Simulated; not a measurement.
# Single-point calculation of Ba

System: Ba (Im-3m, 1 atom in the cell).
Method: DFT PBEsol, scalar-relativistic, plane waves, PAW, no spin polarisation.

The structure derives from an entry of the Crystallography Open Database. It belongs to a series of runs on one base structure; here: a random strain and shift of atoms, as far as a chosen symmetry allows. Figures and captions count atoms from 1; the log counts them from 0 in places.

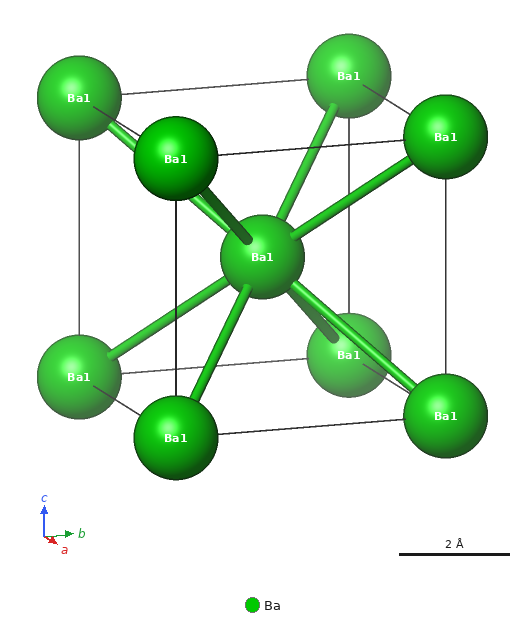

Figure 1. The input geometry (ball-and-stick view of the cell 2 times as large as that of the calculation, set on its symmetry axes, seen slightly off an axis; atoms are numbered from 1 in the order of the input). An atom can appear more than once, as a periodic image. Near neighbours in the periodic cell (some may lie outside the picture): Ba has 8 Ba at 4.54 Å.

Summary

| quantity | value |
| --- | --- |
| outcome | converged |
| space group (tolerance 0.01 Å) | Im-3m (229) |
| electrons treated | 10 |
| free energy | −5862.5394 eV |
| Fermi energy | 4.780 eV |
| gap on the k-point mesh | none (metallic) |
| pressure | −1.46 GPa |
| largest force (length of the vector) | under 0.001 eV/Å |
| hardware | 1 thread of Intel Xeon (Granite Rapids), 144 GiB of memory available, shared host |
| wall time | 1.6 s |
| peak memory | 0.41 GiB |

Input
```yaml
crystal:
  lattice:
    - [-2.6226, 2.6226, 2.6226]
    - [2.6226, -2.6226, 2.6226]
    - [2.6226, 2.6226, -2.6226]
  atoms:
    - { symbol: Ba, position: [0.0, 0.0, 0.0] }
basis:
  ecutwfc: 420
kpoints:
  mp_grid: { grid: [12, 12, 12] }
hamiltonian:
  xc: pbesol
scf:
  occupations: { method: gaussian, width: 0.1 }
output:
  forces: true
  stress: true
  eigenvalues: true
```

Run as:
```bash
dft run input.yaml --threads 1 --pin off --max-ram 1331MiB --backend cpu --events-out ev --progress --plain --runs-dir out
```

Log
```
Engine: dft, x86_64-unknown-linux-gnu
Pseudopotentials: kind: paw
Pseudopotential: Ba, paw, valence charge 10, recommended cutoff 420 eV (normal), Ba.paw
Functional definition: PBEsol
  exchange = pbesol_x
  correlation = pbesol_c
Crystal: 1 atoms, lattice volume = 72.153 Å³
Basis set: ecut = 420 eV, 1433 PW (Γ), exchange–correlation on 64×64×64 points (8 copies of the dense FFT grid, shifted against one another)
Bands: 9, of which v1, the nominal top of the filled ones, is band 5 counted from 1 (4 counted from 0)
Symmetry: 48 space group operations
Space group: Im-3m (ITA 229), of the structure as read, at distance tolerance 4.2e-5 Å
k-points: 72 of 1728
Non-local potential: Ba, projectors of the file, l = 0: 3, l = 1: 2, l = 2: 2, l = 3: 2
PAW form: soft (Blöchl's): semilocal exchange-correlation on the pseudo side does not see the compensation charge
PAW frozen core: Ba, regenerated for the run's functional, and the local potential with it (the file was generated under x = pbe(κ = 0.804, μ = 0.2195149727645171), c = pbe(β = 0.06672455060314922))
PAW one-centre angular grid: Ba, 194 points (default); XC on 64 Gauss nodes
Initial density: superposition of atomic densities (neutral atoms: chi_scale 0, normalization atom), corrected by the library's trained network
Initial wavefunctions: pseudopotential atomic-orbital guess
Functional: x = pbesol(κ = 0.804, μ = 0.12345679012345678), c = pbesol(β = 0.046)
SCF iter   1: F=—  HF=-5862.538987 eV  |F-HF|=—  |Δ(HF+E_count)|=         —  Δρ=1.41e-3  dr2=1.07e-3  ethr=1.77e-3  ⟨swp⟩=7.6  Hψ=6317  notcnv=0
preconditioner: auto → Kerker (q_TF=auto, 1.963 Å⁻¹)  [metal: Δε(μ)=0.020 eV  Ē_g=2.591 eV  σ=0.100 eV  W_gap=0.11  n_scr=12 (ndim 8)  ℏωp=6.2 eV  f_vac=0.000  D(μ)=1.25/eV (n_scr^D=12)]
SCF iter   2: F=—  HF=-5862.539322 eV  |F-HF|=—  |Δ(HF+E_count)|=   3.34e-4  Δρ=8.49e-4  dr2=4.24e-4  ethr=1.07e-5  ⟨swp⟩=2.3  Hψ=1506  notcnv=0
SCF iter   3: F=—  HF=-5862.539432 eV  |F-HF|=—  |Δ(HF+E_count)|=   1.10e-4  Δρ=1.34e-4  dr2=1.73e-5  ethr=4.24e-6  ⟨swp⟩=1.7  Hψ=706  notcnv=0
SCF iter   4: F=—  HF=-5862.539437 eV  |F-HF|=—  |Δ(HF+E_count)|=   5.14e-6  Δρ=3.08e-5  dr2=5.50e-7  ethr=1.73e-7  ⟨swp⟩=2.3  Hψ=939  notcnv=0
iter 5 did not close the SCF: its close was put off for the readings that it lacked (scf_convergence_deferred on its scf_iter line)
SCF iter   5: F=-5862.539437 eV  HF=-5862.539437 eV  |F-HF|=1.67e-8  |Δ(HF+E_count)|=   4.54e-7  Δρ=8.21e-6  dr2=3.34e-8  ethr=5.50e-9  ⟨swp⟩=2.9  Hψ=1002  notcnv=0
SCF iter   6: F=-5862.539437 eV  HF=-5862.539437 eV  |F-HF|=3.08e-10  |Δ(HF+E_count)|=   2.02e-8  Δρ=1.41e-6  dr2=1.72e-9  ethr=3.34e-10  ⟨swp⟩=3.1  Hψ=2274  notcnv=0
SCF 1 converged in 6 iterations: F = -5862.539437 eV  dr2 = 1.72e-9
  greatest PAW one-centre occupation: 0.959 electrons in one spin orbital (limit 2), on the Ba atom at site 0 (counted from 0), in its partial waves of l = 0
```

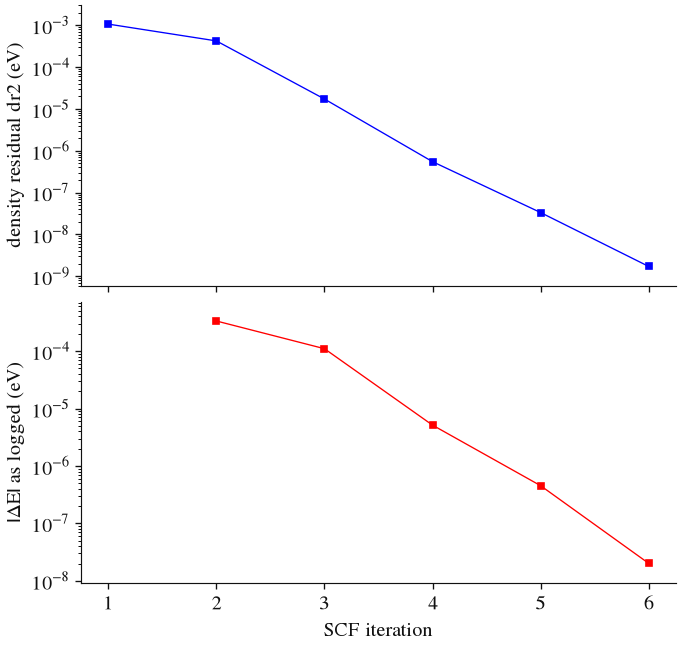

Figure 2. Convergence of the self-consistent field: density residual dr2 and size of the energy change against the SCF iteration. The residual falls at every step.

```
SCF converged after 6 iterations
Free energy (F): -5862.539437 eV
Harris-Foulkes:  -5862.539437 eV  (|F-HF|=3.08e-10)
Internal energy: -5862.533160 eV  (E = F + TS)
E sigma→0 (E₀):  -5862.536298 eV
Entropy (-TS):   -0.006277 eV (-6.277 meV/atom)
Fermi energy:    4.780073 eV
--- Per-component energies (eV) ---
  E_band       = -97.246357
  E_kinetic    = 165.320731
  E_local      = -412.239113  (includes V_loc(G=0)·N_el)
  E_nonlocal   = 58.240170
  E_hartree    = 130.351434
  E_xc         = -164.424232
  E_vxc        = -132.369483  (∫ρ·V_xc dr)
  E_paw        = -5140.394273  (= ΣΔE_a)
  E_vpaw       = -36.900787  (= ΣTr[D̂ρ^β])
  E_aug_tail   = -0.000002  (compensation charges beyond the density's cutoff)
  E_ewald      = -499.539307
  E_core_change = 0.151433  (= ΣΔE_core)
  E_smearing   = -0.006277  (= −TS)
  E_closure    = 0.000000  (closes the sum)
  Σ components = -5862.539437   (vs F -5862.539437, Δ=0.00e0)
--- Forces (eV/Å), atoms counted from 1 ---
  atom   1  Ba     0.00000000    -0.00000000     0.00000000
  max |Σ_I F_I| component: 5.96e-32 eV/Å
--- Stress (GPa, compression-positive) ---
       -1.457775       0.000000      -0.000000
        0.000000      -1.457775      -0.000000
       -0.000000      -0.000000      -1.457775
  P = ⅓ Tr σ = -1.4578 GPa (-14.578 kbar)
--- Band table (eV; the first three rows and the last of 72) ---
  k-point 0: bands = ["-24.3287", "-9.3123", "-9.3123", "-9.3123", "2.1027", "6.4430", "6.4430", "6.4430", "7.6996"]
  k-point 1: bands = ["-24.3271", "-9.3332", "-9.3190", "-9.3124", "2.2143", "6.3494", "6.3885", "6.5507", "7.5374"]
  k-point 2: bands = ["-24.3229", "-9.3894", "-9.3372", "-9.3125", "2.5318", "6.1254", "6.1626", "6.8683", "7.3854"]
  k-point 71: bands = ["-24.2873", "-9.5223", "-9.5223", "-9.5223", "4.4159", "4.4159", "8.2877", "8.2877", "8.2877"]
```
